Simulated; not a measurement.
# F on a TiAl(101) slab cut from the P4/mmm phase: a line through a two-coordinate scan

One line of a two-coordinate grid on F on a TiAl(101) slab cut from the P4/mmm phase (12 atoms of substrate and one adsorbate in a 2 × 1 cell): position of F13 along the second surface vector, from above Al11 is varied, at position of F13 along the first surface vector, from above Al11 = 0.333.

Computed with an electronic-structure code (DFT PBE, scalar-relativistic, plane waves, PAW, unless a step's input says otherwise).

6 further runs of the same task are left out: 6 set aside as unsound or not needed. Runs told in other sessions of the task aren't counted.

## 1. The structure to begin with

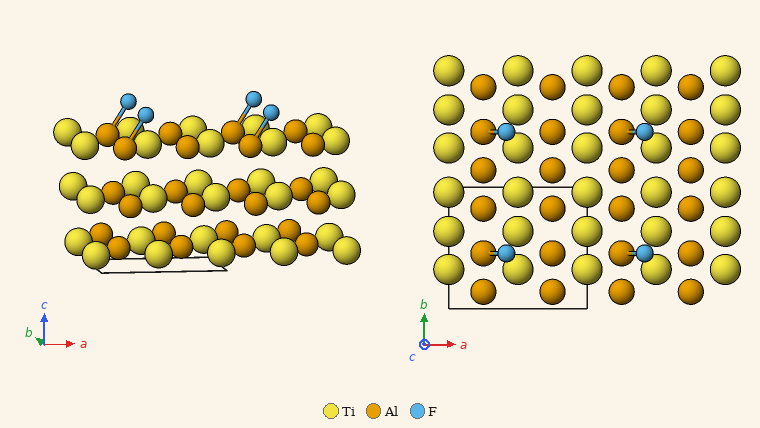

The starting structure, seen from the side (left, normal up) and from above (right) (titanium yellow, aluminium amber, fluorine blue; 2×2 surface cells, with atoms on the cell's edges repeated; the outline under the slab is one cell, and the vacuum is left out).

As a file:

```cif
data_structure
_symmetry_space_group_name_H-M 'P1'
_symmetry_Int_Tables_number 1
_cell_length_a 4.9580
_cell_length_b 5.6437
_cell_length_c 20.1872
_cell_angle_alpha 90.000
_cell_angle_beta 90.000
_cell_angle_gamma 90.000
_cell_volume 564.87
loop_
_atom_site_label
_atom_site_type_symbol
_atom_site_symmetry_multiplicity
_atom_site_Wyckoff_symbol
_atom_site_fract_x
_atom_site_fract_y
_atom_site_fract_z
_atom_site_occupancy
Ti1 Ti 1 a 0.67607 0.00000 0.80185 1
Ti2 Ti 1 a 0.67607 0.50000 0.80185 1
Al1 Al 1 a 0.17607 0.75000 0.80185 1
Al2 Al 1 a 0.17607 0.25000 0.80185 1
Ti3 Ti 1 a 0.36235 0.00000 0.68765 1
Ti4 Ti 1 a 0.36235 0.50000 0.68765 1
Al3 Al 1 a 0.85983 0.75000 0.68867 1
Al4 Al 1 a 0.85983 0.25000 0.68867 1
Ti5 Ti 1 a 0.04052 0.00000 0.57743 1
Ti6 Ti 1 a 0.04052 0.50000 0.57743 1
Al5 Al 1 a 0.54347 0.75000 0.56967 1
Al6 Al 1 a 0.54347 0.25000 0.56967 1
F1 F 1 a 0.54347 0.58333 0.49656 1
```

This is the geometry of the first run shown, built on a cell relaxed beforehand with the same method.

## 2. Plan of the line

Atoms count from 1 in the order of the input.

F is moved over the surface cell; relaxed at each place: the height of the adsorbate's atoms; substrate rigid; the origin of the map has the adsorbate above Al11.

The axes are (1) position of F13 along the first surface vector, from above Al11: 6 values from 0.000 to 0.833, periodic; (2) position of F13 along the second surface vector, from above Al11: 6 values from 0.000 to 0.833, periodic.

Relaxed at each point: the height of the adsorbate's atoms; substrate rigid. Points are written as (first, second).

The two vectors of the plane (Å): (2.822, 0.000, 0.000); (0.000, 4.958, 0.000).

## 3. Point (2/6, 0/6) of the map's two axes

File input.yaml:

```yaml
crystal:
  lattice:
    - [5.6437148484, 0.0, 0.0]
    - [0.0, 4.9580382202, 0.0]
    - [0.0, 0.0, 20.1871503241]
  atoms:
    - { symbol: Ti, position: [0.0, 0.32392942, 0.198145847] }
    - { symbol: Ti, position: [0.5, 0.32392942, 0.198145847] }
    - { symbol: Al, position: [0.25, 0.82392942, 0.198145847] }
    - { symbol: Al, position: [0.75, 0.82392942, 0.198145847] }
    - { symbol: Ti, position: [0.0, 0.6376472326, 0.3123548605] }
    - { symbol: Ti, position: [0.5, 0.6376472326, 0.3123548605] }
    - { symbol: Al, position: [0.25, 0.1401678783, 0.3113266784] }
    - { symbol: Al, position: [0.75, 0.1401678783, 0.3113266784] }
    - { symbol: Ti, position: [0.0, 0.9594831316, 0.4225709848] }
    - { symbol: Ti, position: [0.5, 0.9594831316, 0.4225709848] }
    - { symbol: Al, position: [0.25, 0.4565330558, 0.4303306898] }
    - { symbol: Al, position: [0.75, 0.4565330558, 0.4303306898] }
    - { symbol: F, position: [0.4166666667, 0.4565330558, 0.5034371592] }
basis:
  ecutwfc: 420
kpoints:
  mp_grid: { grid: [5, 6, 1] }
hamiltonian:
  xc: pbe
  pseudopotentials: { kind: paw, paw: { folder: soft_1 } }
scf:
  occupations: { method: gaussian, width: 0.1 }
output:
  forces: true
  eigenvalues: true
relax:
  adjacent_minimum: "off"
  f_tol: 0.025
  max_steps: 16
  constraints:
    - { sites: [0, 1, 2, 3, 4, 5, 6, 7, 8, 9, 10, 11] }
    - { sites: [12], fix: xy }
efield:
  axis: 3
  dipole_correction: true
  ramp_width: 0.04
```

The run is started by

```bash
$ dft run input.yaml --threads 4 --pin off --max-ram 12288MiB --backend cpu --events-out ev --progress --plain --runs-dir out
```

The program printed:

```text
Warning: RAYON_NUM_THREADS=4 ignored (pool sized by the plan → 4); use --threads N
Engine: dft, aarch64-unknown-linux-gnu
Pseudopotentials: kind: paw
Pseudopotential: Ti, paw, valence charge 12, recommended cutoff 420 eV (normal), <dir>
Pseudopotential: Al, paw, valence charge 3, recommended cutoff 420 eV (normal), <dir>
Pseudopotential: F, paw, valence charge 7, recommended cutoff 420 eV (normal), <dir>
Functional definition: PBE
  parameter kappa = 0.804
  parameter beta = 0.06672455060314922
  exchange = pbe_x(kappa = kappa, mu = beta*pi^2/3)
  correlation = pbe_c(beta = beta)
Crystal: 13 atoms, lattice volume = 564.872 Å³
Basis set: ecut = 420 eV, 11073 PW (Γ), exchange–correlation on 80×72×270 points (8 copies of the dense FFT grid, shifted against one another)
Bands: 62, of which v1, the nominal top of the filled ones, is band 49 counted from 1 (48 counted from 0)
Symmetry: 1 space group operations
Space group: P1 (ITA 1), of the structure as read, at distance tolerance 8.3e-5 Å
k-points: 16 of 30 (time reversal used)
Non-local potential: Ti, projectors of the file, l = 0: 3, l = 1: 2, l = 2: 3, l = 3: 1
Non-local potential: Al, projectors of the file, l = 0: 2, l = 1: 2, l = 2: 1
Non-local potential: F, projectors of the file, l = 0: 2, l = 1: 2, l = 2: 1
PAW form: soft (Blöchl's): semilocal exchange-correlation on the pseudo side does not see the compensation charge
PAW one-centre angular grid: Ti, 590 points (default); XC on 64 Gauss nodes
PAW one-centre angular grid: Al, 110 points (default); XC on 64 Gauss nodes
PAW one-centre angular grid: F, 110 points (default); XC on 64 Gauss nodes
Initial density: superposition of atomic densities (neutral atoms: chi_scale 0, normalization atom)
Initial wavefunctions: pseudopotential atomic-orbital guess
Functional: x = pbe(κ = 0.804, μ = 0.2195149727645171), c = pbe(β = 0.06672455060314922)
SCF iter   1: F=—  HF=-19037.191603 eV  |F-HF|=—  |Δ(HF+E_count)|=         —  Δρ=4.20e-2  dr2=5.00e1  ethr=3.10e-3  p=0.000 e·Å  D=5.59e-7 V/Å  ΔV_dip=-0.00 eV  dr2_dipole=2.13e-1  V_vac-E_F(+/−)=7.62/7.62 eV  ⟨swp⟩=9.1  Hψ=5182  notcnv=0
efield: sawtooth ramp at fractional position 0.8308 (placed from the atoms, in the widest stretch of the axis that holds none; the zero of the levels goes with the place), width 0.0400; the density the first Hamiltonian is built on has a dipole p = 0.000 e·Å; the dipole correction subtracts the counter field D = 5.59e-7 V/Å, which shifts the + side's vacuum level by -0.00 eV against the − side's; the planar-averaged density in the ramp window peaks in size at 9.9e-7 e/Å³
preconditioner: auto → LDOS  [metal: Δε(μ)=0.036 eV  Ē_g=4.369 eV  σ=0.100 eV  W_gap=0.20  n_scr=84 (ndim 8)  ℏωp=10.7 eV  f_vac=0.525  D(μ)=8.58/eV (n_scr^D=38)  β→1.0]
SCF iter   2: F=—  HF=-19033.693149 eV  |F-HF|=—  |Δ(HF+E_count)|=    3.50e0  Δρ=4.91e-2  dr2=5.04e1  ethr=3.10e-3  p=-0.140 e·Å  D=-4.49e-2 V/Å  ΔV_dip=0.91 eV  dr2_dipole=1.57e0  V_vac-E_F(+/−)=4.40/3.49 eV  ⟨swp⟩=4.1  Hψ=2704  notcnv=0  defer=71
SCF iter   3: F=—  HF=-19031.032647 eV  |F-HF|=—  |Δ(HF+E_count)|=    2.66e0  Δρ=9.16e-3  dr2=2.27e0  ethr=3.10e-3  p=-0.036 e·Å  D=-1.14e-2 V/Å  ΔV_dip=0.23 eV  dr2_dipole=8.76e-2  V_vac-E_F(+/−)=5.47/5.24 eV  ⟨swp⟩=4.0  Hψ=2300  notcnv=0  defer=63
SCF iter   4: F=—  HF=-19030.888138 eV  |F-HF|=—  |Δ(HF+E_count)|=   1.45e-1  Δρ=3.46e-3  dr2=1.11e-1  ethr=2.34e-3  p=-0.082 e·Å  D=-2.63e-2 V/Å  ΔV_dip=0.53 eV  dr2_dipole=5.20e-3  V_vac-E_F(+/−)=4.95/4.42 eV  ⟨swp⟩=2.0  Hψ=1159  notcnv=0  defer=64
SCF iter   5: F=—  HF=-19030.877706 eV  |F-HF|=—  |Δ(HF+E_count)|=   1.04e-2  Δρ=1.90e-3  dr2=3.15e-2  ethr=1.14e-4  p=-0.078 e·Å  D=-2.49e-2 V/Å  ΔV_dip=0.50 eV  dr2_dipole=4.28e-4  V_vac-E_F(+/−)=4.71/4.20 eV  ⟨swp⟩=3.1  Hψ=1972  notcnv=0  defer=70
SCF iter   6: F=—  HF=-19030.881533 eV  |F-HF|=—  |Δ(HF+E_count)|=   3.83e-3  Δρ=8.97e-4  dr2=1.05e-2  ethr=3.25e-5  p=-0.074 e·Å  D=-2.36e-2 V/Å  ΔV_dip=0.48 eV  dr2_dipole=2.43e-4  V_vac-E_F(+/−)=4.67/4.20 eV  ⟨swp⟩=1.2  Hψ=921  notcnv=0  defer=70
SCF iter   7: F=—  HF=-19030.882219 eV  |F-HF|=—  |Δ(HF+E_count)|=   6.86e-4  Δρ=2.42e-4  dr2=5.70e-4  ethr=1.09e-5  p=-0.072 e·Å  D=-2.29e-2 V/Å  ΔV_dip=0.46 eV  dr2_dipole=1.20e-4  V_vac-E_F(+/−)=4.65/4.19 eV  ⟨swp⟩=2.3  Hψ=1236  notcnv=0  defer=70
SCF iter   8: F=—  HF=-19030.882436 eV  |F-HF|=—  |Δ(HF+E_count)|=   2.17e-4  Δρ=8.09e-5  dr2=2.85e-5  ethr=5.88e-7  p=-0.070 e·Å  D=-2.24e-2 V/Å  ΔV_dip=0.45 eV  dr2_dipole=8.07e-8  V_vac-E_F(+/−)=4.65/4.19 eV  ⟨swp⟩=2.4  Hψ=1391  notcnv=0  defer=69
SCF iter   9: F=-19030.882478 eV  HF=-19030.882471 eV  |F-HF|=7.00e-6  |Δ(HF+E_count)|=   3.47e-5  Δρ=2.93e-5  dr2=3.87e-6  ethr=1.61e-8  p=-0.070 e·Å  D=-2.23e-2 V/Å  ΔV_dip=0.45 eV  dr2_dipole=2.05e-8  V_vac-E_F(+/−)=4.64/4.19 eV  ⟨swp⟩=17.2  Hψ=5501  notcnv=0
SCF 1 converged in 9 iterations: F = -19030.882478 eV  dr2 = 3.87e-6
relax step   1: F+E_penalty+E_count = -19030.88247784 eV  Δ(F+E_penalty+E_count) = +0.000e0 eV  max|allowed force component| = 6.292e-1 eV/Å  Δτ_max = 0.0000 Å  (9 SCF iters, dr2 threshold 1.56e-5 eV, accepted)
[... 10 lines left out ...]
relax step   2: F+E_penalty+E_count = -19030.89095013 eV  Δ(F+E_penalty+E_count) = -8.472e-3 eV  max|allowed force component| = 4.218e-1 eV/Å  Δτ_max = 0.0161 Å  (4 SCF iters, dr2 threshold 2.47e-5 eV, accepted)
[... 8 lines left out ...]
relax step   3: F+E_penalty+E_count = -19030.89840289 eV  Δ(F+E_penalty+E_count) = -7.453e-3 eV  max|allowed force component| = 2.912e-2 eV/Å  Δτ_max = 0.0336 Å  (5 SCF iters, dr2 threshold 1.11e-5 eV, accepted)
[... 8 lines left out ...]
relax step   4: F+E_penalty+E_count = -19030.89844481 eV  Δ(F+E_penalty+E_count) = -4.192e-5 eV  max|allowed force component| = 3.738e-5 eV/Å  Δτ_max = 0.0027 Å  (5 SCF iters, accepted)
SCF converged after 5 iterations
Free energy (F): -19030.898445 eV
Harris-Foulkes:  -19030.898445 eV  (|F-HF|=8.50e-8)
Internal energy: -19030.829369 eV  (E = F + TS)
E sigma→0 (E₀):  -19030.863907 eV
Entropy (-TS):   -0.069075 eV (-5.313 meV/atom)
Fermi energy:    1.088952 eV
Dipole field:    D = -0.028366 V/Å  (p = -0.088548 e·Å, saw-weighted, corrected)
Work function:   Φ+ = 4.7678 eV   Φ− = 4.1952 eV
Levels:          The Fermi level and band energies are counted from a zero that moves with the ramp; work functions are not
--- Per-component energies (eV) ---
  E_band       = -1946.579188
  E_kinetic    = 2015.086627
  E_local      = -49500.554616  (includes V_loc(G=0)·N_el)
  E_nonlocal   = 516.214662
  E_hartree    = 23650.915055
  E_xc         = -995.022597
  E_vxc        = -1139.492501  (∫ρ·V_xc dr)
  E_paw        = -9276.167483  (= ΣΔE_a)
  E_vpaw       = -1138.249526  (= ΣTr[D̂ρ^β])
  E_aug_tail   = 0.000199  (compensation charges beyond the density's cutoff)
  E_efield     = 0.001256  (sawtooth field / dipole correction)
  E_vefield    = -1.401548  (∫n·V_field dr)
  E_ewald      = 14558.697528
  E_smearing   = -0.069075  (= −TS)
  E_closure    = 0.000000  (closes the sum)
  Σ components = -19030.898445   (vs F -19030.898445, Δ=0.00e0)
--- Forces (eV/Å), atoms counted from 1 ---
  atom   1  Ti    -0.00311355     0.03603360     0.32497188
  atom   2  Ti     0.01159263    -0.01738232     0.25738793
  atom   3  Al    -0.00280640     0.00766160    -0.29508177
  atom   4  Al     0.00410096     0.00311052    -0.30138965
  atom   5  Ti     0.11626883     0.05054285    -0.14872442
  atom   6  Ti    -0.01403328    -0.12151249     0.40601733
  atom   7  Al    -0.00912359     0.00488006     0.02790420
  atom   8  Al     0.04670653    -0.01029891     0.00356095
  atom   9  Ti    -0.43683427     0.04582338    -0.36242029
  atom  10  Ti     0.26720349    -0.00116041     0.15132295
  atom  11  Al    -0.31623965    -0.02171762    -0.01261337
  atom  12  Al     0.32549717    -0.04237014    -0.05095118
  atom  13  F      0.01076099     0.06639397    -0.00003738
  max |Σ_I F_I| component: 5.28e-5 eV/Å
--- Band table (eV; the first three rows and the last of 16) ---
  k-point 0: bands = ["-55.7876", "-55.7738", "-55.7309", "-55.6118", "-55.3816", "-55.3210", "-32.2358", "-32.2121", "-32.1765", "-32.1264", "-32.1114", "-32.0860", "-32.0668", "-32.0361", "-32.0081", "-31.9165", "-31.8315", "-31.7887", "-31.7304", "-31.6691", "-31.6144", "-31.5381", "-31.4903", "-31.3659", "-23.1212", "-7.3830", "-6.1750", "-5.2099", "-4.8426", "-4.4990", "-3.7930", "-3.1381", "-2.7505", "-2.1427", "-1.3562", "-1.2294", "-1.0939", "-1.0664", "-0.8979", "-0.6182", "-0.4949", "-0.4825", "-0.3615", "0.1484", "0.3159", "0.5323", "0.7409", "0.8107", "1.1202", "1.2091", "1.2608", "1.4619", "1.9742", "2.1409", "2.3336", "2.5768", "2.7348", "2.7715", "2.9451", "3.0534", "3.1151", "3.1974"]
[... 3 lines left out ...]
--- Relaxed structure (4 steps of the walk, 4 accepted, 0 SCFs on fresh bases) ---
  F+E_penalty+E_count = -19030.89844481 eV   max|allowed force component| = 3.738e-5 eV/Å
  atoms:
    - { symbol: Ti, position: [0.0, 0.32392942, 0.198145847] }
    - { symbol: Ti, position: [0.5, 0.32392942, 0.198145847] }
    - { symbol: Al, position: [0.25, 0.8239294200000001, 0.198145847] }
    - { symbol: Al, position: [0.75, 0.8239294200000001, 0.198145847] }
    - { symbol: Ti, position: [0.0, 0.6376472326, 0.3123548605] }
    - { symbol: Ti, position: [0.5, 0.6376472326, 0.3123548605] }
    - { symbol: Al, position: [0.25, 0.1401678783, 0.3113266784] }
    - { symbol: Al, position: [0.75, 0.1401678783, 0.3113266784] }
    - { symbol: Ti, position: [0.0, 0.9594831316000001, 0.4225709848] }
    - { symbol: Ti, position: [0.5, 0.9594831316000001, 0.4225709848] }
    - { symbol: Al, position: [0.25, 0.4565330558, 0.4303306898] }
    - { symbol: Al, position: [0.75, 0.4565330558, 0.4303306898] }
    - { symbol: F, position: [0.4166666667, 0.4565330558, 0.5060343875818593] }
```

Run time: 63 s. Hardware: 4 threads of Arm Neoverse V1, shared host; peak memory 1.3 GiB.

Relaxation path:

| step | energy from step 1 (eV/cell) | largest force component (eV/Å) |
| --- | --- | --- |
| 1 | 0.0000 | 0.6292 |
| 2 | -0.0085 | 0.4218 |
| 3 | -0.0159 | 0.0291 |
| 4 | -0.0160 | 0.0000 |

Step 1 is the start.

The cell repeats along c, and a dipole correction in the vacuum removes the field between the copies.

Atoms 1, 2, 3, 4, 5, 6, 7, 8, 9, 10, 11, 12 (counted from 1; the input counts from 0) are held at their places.

This gives work function 4.77 eV (top face), 4.20 eV (bottom face); dipole along +c -0.089 e·Å per cell.

(Continued in part 2 of 4.)
